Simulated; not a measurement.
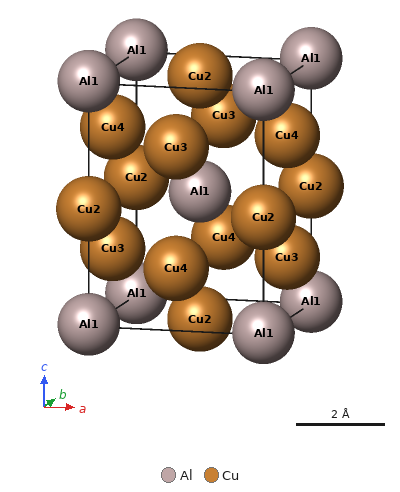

Figure 1. The structure as given in the input (spheres-only view of the cell 2 times as large as that of the calculation, set on its symmetry axes, seen slightly off an axis; atoms are numbered from 1 in the order of the input). An atom can appear more than once, as a periodic image.

## Run report: AlCu3, single-point calculation

System: AlCu3 (I4mm, 4 atoms in the cell).
Method: DFT PBEsol, scalar-relativistic, plane waves, PAW, PAW set soft_1, no spin polarisation.

The structure derives from a Materials Project entry. Figures and captions count atoms from 1; the log counts them from 0 in places.

**Input**
```yaml
crystal:
  lattice:
    - [0.0, 2.9169607288, 2.8161869656]
    - [2.9169607288, 0.0, 2.8161869656]
    - [2.9169607288, 2.9169607288, 0.0]
  atoms:
    - { symbol: Al, position: [0.0088358602, 0.0088358602, -0.0088358602] }
    - { symbol: Cu, position: [0.4839770795, 0.4839770795, 0.5160229205] }
    - { symbol: Cu, position: [0.2561356136, 0.2561356136, 0.2438643864] }
    - { symbol: Cu, position: [0.7561356136, 0.7561356136, 0.7438643864] }
basis:
  ecutwfc: 520.0
kpoints:
  mp_grid: { grid: [12, 12, 12] }
hamiltonian:
  xc: pbesol
  pseudopotentials: { kind: paw, paw: { folder: soft_1 } }
scf:
  occupations: { method: gaussian, width: 0.15 }
output:
  forces: true
  stress: true
  eigenvalues: true
  write_density: true
  write_potential: true
  elf: true
  volumetric_format: npy
```

Run on 2 threads of Intel Xeon (Granite Rapids), 32 GiB of memory available, shared host.

Run as:
```bash
dft run input.yaml --threads 2 --pin off --max-ram 4096MiB --backend cpu --events-out ev --progress --plain --runs-dir out
```

**The program's output**
```
Warning: [file] the record states the generating functional pbe (its physics header spells it `PBE`), which answers neither for hamiltonian.xc's functional nor for the pbesol family's — results may be inconsistent (PPs are generated against a specific XC)
Warning: [file] the record states the generating functional pbe (its physics header spells it `PBE`), which answers neither for hamiltonian.xc's functional nor for the pbesol family's — results may be inconsistent (PPs are generated against a specific XC)
Engine: dft, x86_64-unknown-linux-gnu
Pseudopotentials: kind: paw
Pseudopotential: Al, paw, valence charge 3, recommended cutoff 420 eV (normal), [file]
Pseudopotential: Cu, paw, valence charge 19, recommended cutoff 420 eV (normal), [file]
Functional definition: PBEsol
  exchange = pbesol_x
  correlation = pbesol_c
Crystal: 4 atoms, lattice volume = 47.924 Å³
Basis set: ecut = 520 eV, 1307 PW (Γ), exchange–correlation on 64×64×64 points (8 copies of the dense FFT grid, shifted against one another)
Bands: 36, of which v1, the nominal top of the filled ones, is band 30 counted from 1 (29 counted from 0)
Symmetry: 8 space group operations
Space group: I4mm (ITA 107), of the structure as read, at distance tolerance 3.6e-5 Å
k-points: 163 of 1728 (time reversal used)
Non-local potential: Al, projectors of the file, l = 0: 2, l = 1: 2, l = 2: 1
Non-local potential: Cu, projectors of the file, l = 0: 3, l = 1: 2, l = 2: 3, l = 3: 1
PAW form: soft (Blöchl's): semilocal exchange-correlation on the pseudo side does not see the compensation charge
PAW frozen core: Al, regenerated for the run's functional, and the local potential with it (the file was generated under x = pbe(κ = 0.804, μ = 0.2195149727645171), c = pbe(β = 0.06672455060314922))
PAW frozen core: Cu, regenerated for the run's functional, and the local potential with it (the file was generated under x = pbe(κ = 0.804, μ = 0.2195149727645171), c = pbe(β = 0.06672455060314922))
PAW one-centre angular grid: Al, 110 points (default); XC on 64 Gauss nodes
PAW one-centre angular grid: Cu, 590 points (default); XC on 64 Gauss nodes
Initial density: superposition of atomic densities (chi_scale 0.1, normalization cell, long waves kept (reshape's long-wave potential 0.00 eV rms))
Initial wavefunctions: pseudopotential atomic-orbital guess
Functional: x = pbesol(κ = 0.804, μ = 0.12345679012345678), c = pbesol(β = 0.046)
SCF iter   1: F=—  HF=-20296.514177 eV  |F-HF|=—  |Δ(HF+E_count)|=         —  Δρ=3.15e-1  dr2=3.06e1  ethr=3.10e-3  ⟨swp⟩=4.7  Hψ=19685  notcnv=0
preconditioner: auto → Kerker (q_TF=auto, 2.832 Å⁻¹)  [metal: Δε(μ)=0.007 eV  Ē_g=7.667 eV  σ=0.150 eV  W_gap=0.03  n_scr=14 (ndim 8)  ℏωp=32.2 eV  f_vac=0.000  D(μ)=1.56/eV (n_scr^D=14)]
SCF iter   2: F=—  HF=-20292.470305 eV  |F-HF|=—  |Δ(HF+E_count)|=    4.04e0  Δρ=8.24e-2  dr2=2.89e0  ethr=3.10e-3  ⟨swp⟩=2.1  Hψ=12859  notcnv=0  defer=196
SCF iter   3: F=—  HF=-20291.728176 eV  |F-HF|=—  |Δ(HF+E_count)|=   7.42e-1  Δρ=5.17e-2  dr2=1.17e0  ethr=3.10e-3  ⟨swp⟩=2.0  Hψ=7871  notcnv=0  defer=208
SCF iter   4: F=—  HF=-20291.518789 eV  |F-HF|=—  |Δ(HF+E_count)|=   2.09e-1  Δρ=1.04e-2  dr2=5.23e-2  ethr=1.95e-3  ⟨swp⟩=2.0  Hψ=8668  notcnv=0  defer=208
SCF iter   5: F=—  HF=-20291.561086 eV  |F-HF|=—  |Δ(HF+E_count)|=   4.23e-2  Δρ=7.30e-3  dr2=1.46e-2  ethr=8.72e-5  ⟨swp⟩=2.0  Hψ=10689  notcnv=0  defer=210
SCF iter   6: F=—  HF=-20291.557517 eV  |F-HF|=—  |Δ(HF+E_count)|=   3.57e-3  Δρ=1.31e-3  dr2=5.87e-4  ethr=2.43e-5  ⟨swp⟩=2.1  Hψ=9320  notcnv=0  defer=210
SCF iter   7: F=—  HF=-20291.558752 eV  |F-HF|=—  |Δ(HF+E_count)|=   1.24e-3  Δρ=5.32e-4  dr2=1.71e-4  ethr=9.79e-7  ⟨swp⟩=2.0  Hψ=10547  notcnv=0  defer=210
SCF iter   8: F=—  HF=-20291.558708 eV  |F-HF|=—  |Δ(HF+E_count)|=   4.38e-5  Δρ=1.30e-4  dr2=1.20e-5  ethr=2.85e-7  ⟨swp⟩=2.0  Hψ=8057  notcnv=0  defer=210
SCF iter   9: F=—  HF=-20291.558722 eV  |F-HF|=—  |Δ(HF+E_count)|=   1.38e-5  Δρ=3.22e-5  dr2=4.39e-7  ethr=2.00e-8  ⟨swp⟩=2.0  Hψ=8507  notcnv=0  defer=210
SCF iter  10: F=—  HF=-20291.558722 eV  |F-HF|=—  |Δ(HF+E_count)|=   1.20e-7  Δρ=7.87e-6  dr2=1.75e-8  ethr=1.67e-10  ⟨swp⟩=12.8  Hψ=40530  notcnv=0
SCF iter  11: F=-20291.558722 eV  HF=-20291.558722 eV  |F-HF|=2.67e-9  |Δ(HF+E_count)|=   1.03e-8  Δρ=3.34e-6  dr2=4.50e-9  ethr=2.92e-11  ⟨swp⟩=6.1  Hψ=30790  notcnv=0
SCF 1 converged in 11 iterations: F = -20291.558722 eV  dr2 = 4.50e-9
  greatest PAW one-centre occupation: 1.000 electrons in one spin orbital (limit 2), on the Cu atom at site 1 (counted from 0), in its partial waves of l = 0
```

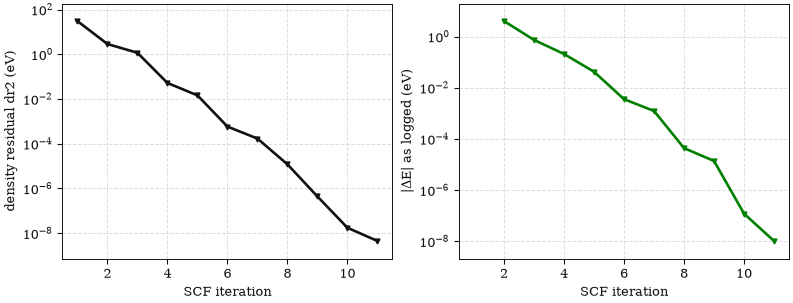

Figure 2. Convergence of the self-consistent field: density residual dr2 and size of the energy change against the SCF iteration. The residual falls at every step.

```
SCF converged after 11 iterations
Free energy (F): -20291.558722 eV
Harris-Foulkes:  -20291.558722 eV  (|F-HF|=2.67e-9)
Internal energy: -20291.547489 eV  (E = F + TS)
E sigma→0 (E₀):  -20291.553106 eV
Entropy (-TS):   -0.011233 eV (-2.808 meV/atom)
Fermi energy:    15.073484 eV
--- Per-component energies (eV) ---
  E_band       = -1171.718115
  E_kinetic    = 812.753734
  E_local      = -15238.799336  (includes V_loc(G=0)·N_el)
  E_nonlocal   = 2680.035478
  E_hartree    = 6545.881938
  E_xc         = -246.164254
  E_vxc        = -299.989319  (∫ρ·V_xc dr)
  E_paw        = -5789.780038  (= ΣΔE_a)
  E_vpaw       = -2217.479565  (= ΣTr[D̂ρ^β])
  E_aug_tail   = 0.001076  (compensation charges beyond the density's cutoff)
  E_ewald      = -9056.113835
  E_core_change = 0.637747  (= ΣΔE_core)
  E_smearing   = -0.011233  (= −TS)
  E_closure    = 0.000000  (closes the sum)
  Σ components = -20291.558722   (vs F -20291.558722, Δ=0.00e0)
--- Forces (eV/Å), atoms counted from 1 ---
  atom   1  Al    -0.00000000     0.00000000    -0.23827497
  atom   2  Cu     0.00000000    -0.00000000     0.81416349
  atom   3  Cu    -0.00000000     0.00000000    -0.28794148
  atom   4  Cu     0.00000000     0.00000000    -0.28794148
  max |Σ_I F_I| component: 5.57e-6 eV/Å
--- Stress (GPa, compression-positive) ---
        0.702430       0.000000       0.000000
        0.000000       0.702430       0.000000
        0.000000       0.000000       1.026819
  P = ⅓ Tr σ = 0.8106 GPa (8.106 kbar)
--- Band table (eV; the first three rows and the last of 163) ---
  k-point 0: bands = ["-97.8426", "-97.8400", "-97.5405", "-55.3795", "-55.3795", "-55.3637", "-55.3558", "-55.3558", "-55.3503", "-55.0718", "-55.0552", "-55.0552", "4.3618", "10.2805", "10.2923", "10.3921", "10.3921", "10.4817", "11.1883", "11.2574", "11.2574", "12.2747", "12.2747", "12.3043", "12.4360", "12.4989", "12.5135", "12.6328", "18.6950", "18.7668", "18.7668", "19.1650", "19.2818", "19.2818", "20.2055", "21.5777"]
  k-point 1: bands = ["-97.8426", "-97.8400", "-97.5405", "-55.3795", "-55.3794", "-55.3636", "-55.3558", "-55.3558", "-55.3504", "-55.0718", "-55.0553", "-55.0551", "4.4584", "10.2581", "10.2717", "10.3692", "10.4588", "10.5242", "11.1872", "11.2483", "11.2523", "12.2019", "12.2170", "12.2447", "12.4683", "12.4970", "12.5450", "12.6252", "17.4101", "18.3571", "18.3998", "19.4367", "19.6367", "19.6634", "20.7397", "21.3865"]
  k-point 2: bands = ["-97.8424", "-97.8401", "-97.5405", "-55.3795", "-55.3793", "-55.3632", "-55.3560", "-55.3558", "-55.3509", "-55.0717", "-55.0555", "-55.0550", "4.7461", "10.2115", "10.2514", "10.3111", "10.5910", "10.6321", "11.1693", "11.2113", "11.2247", "12.0249", "12.0985", "12.1168", "12.4852", "12.5075", "12.5983", "12.6094", "15.8452", "17.9567", "17.9674", "19.2214", "19.6638", "20.0213", "21.0413", "21.5305"]
  k-point 162: bands = ["-97.8413", "-97.8411", "-97.5408", "-55.3827", "-55.3827", "-55.3656", "-55.3545", "-55.3545", "-55.3461", "-55.0744", "-55.0534", "-55.0534", "8.3218", "8.5683", "9.8960", "9.9870", "11.0903", "11.1146", "11.1146", "11.4660", "11.4660", "11.9930", "12.0350", "12.3557", "12.4068", "12.6292", "12.6292", "12.7170", "12.7299", "12.7299", "13.1670", "16.8223", "17.2193", "25.7658", "25.7658", "26.2675"]
```

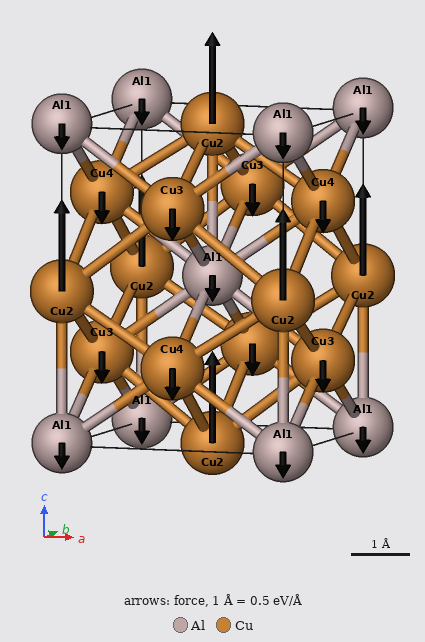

Figure 3. Forces on the atoms as black arrows (ball-and-stick view of the cell 2 times as large as that of the calculation, set on its symmetry axes, seen slightly off an axis; atoms are numbered from 1 in the order of the input). The largest act on Cu2 (0.81 eV/Å); Cu3, Cu4 (0.29 eV/Å). The geometry is not a stationary point of this energy.

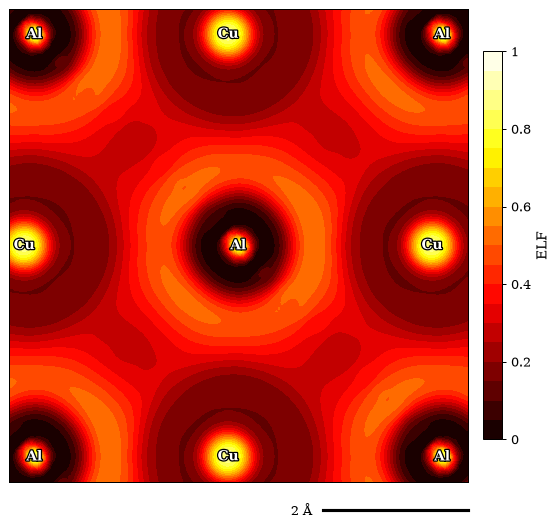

Figure 4. Electron localisation function on the (110) plane of the conventional cell. Atoms in the plane: Al and Cu. Al–Cu (2.68 Å): the ELF is about 0.40 at the midpoint (metallic bonding. The strong features right at Cu lie inside the PAW spheres (semicore, d or f shells) and say nothing about bonding. In a PAW calculation such maps are meaningful between the atoms, not at the nuclei.

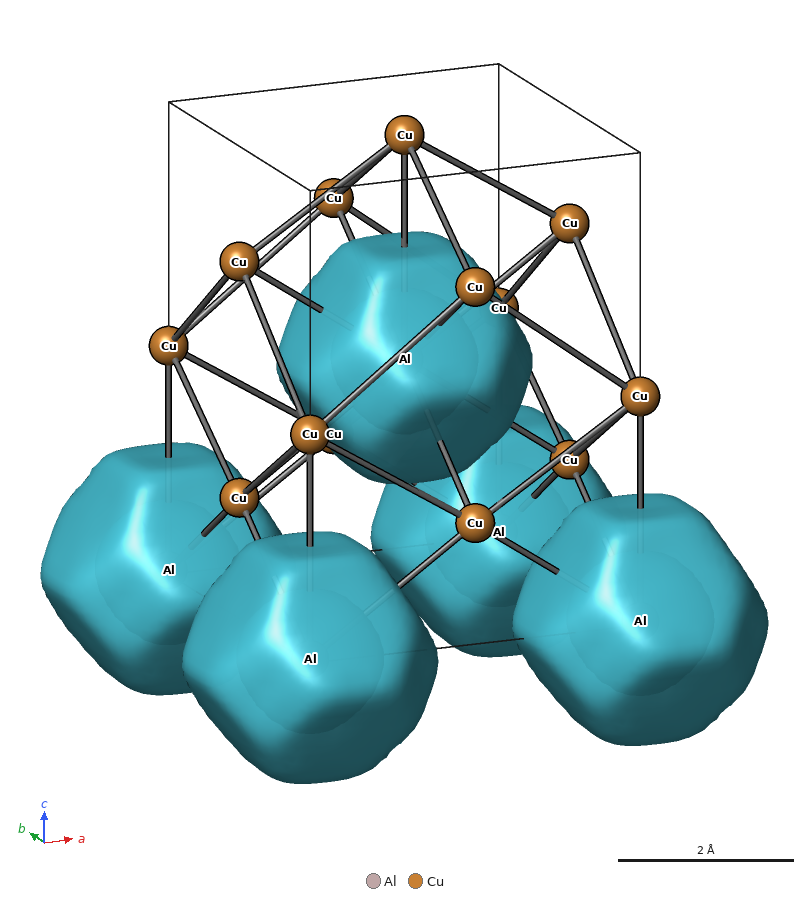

Figure 5. Isosurface of the electron localisation function at 0.4 (cyan), seen slightly off an axis. Core shells and regions of very low density are left out. Sticks mark near contacts. The outline is the cell set on symmetry axes. Values along the shortest contacts: Cu–Cu (2.43 Å): the ELF is about 0.25 at the midpoint (no localised pair between them).

**Key numbers**

```csv
quantity,value
outcome,converged
space group (tolerance 0.01 Å),I4mm (107)
electrons treated,60
free energy,−20291.5587 eV
Fermi energy,15.073 eV
gap on the k-point mesh,none (metallic)
pressure,0.81 GPa
largest force (length of the vector),0.814 eV/Å
wall time,15 s (CPU time 30 s)
peak memory,0.59 GiB
```

**Remarks**

Warnings of the run: the PAW datasets were made with another functional.
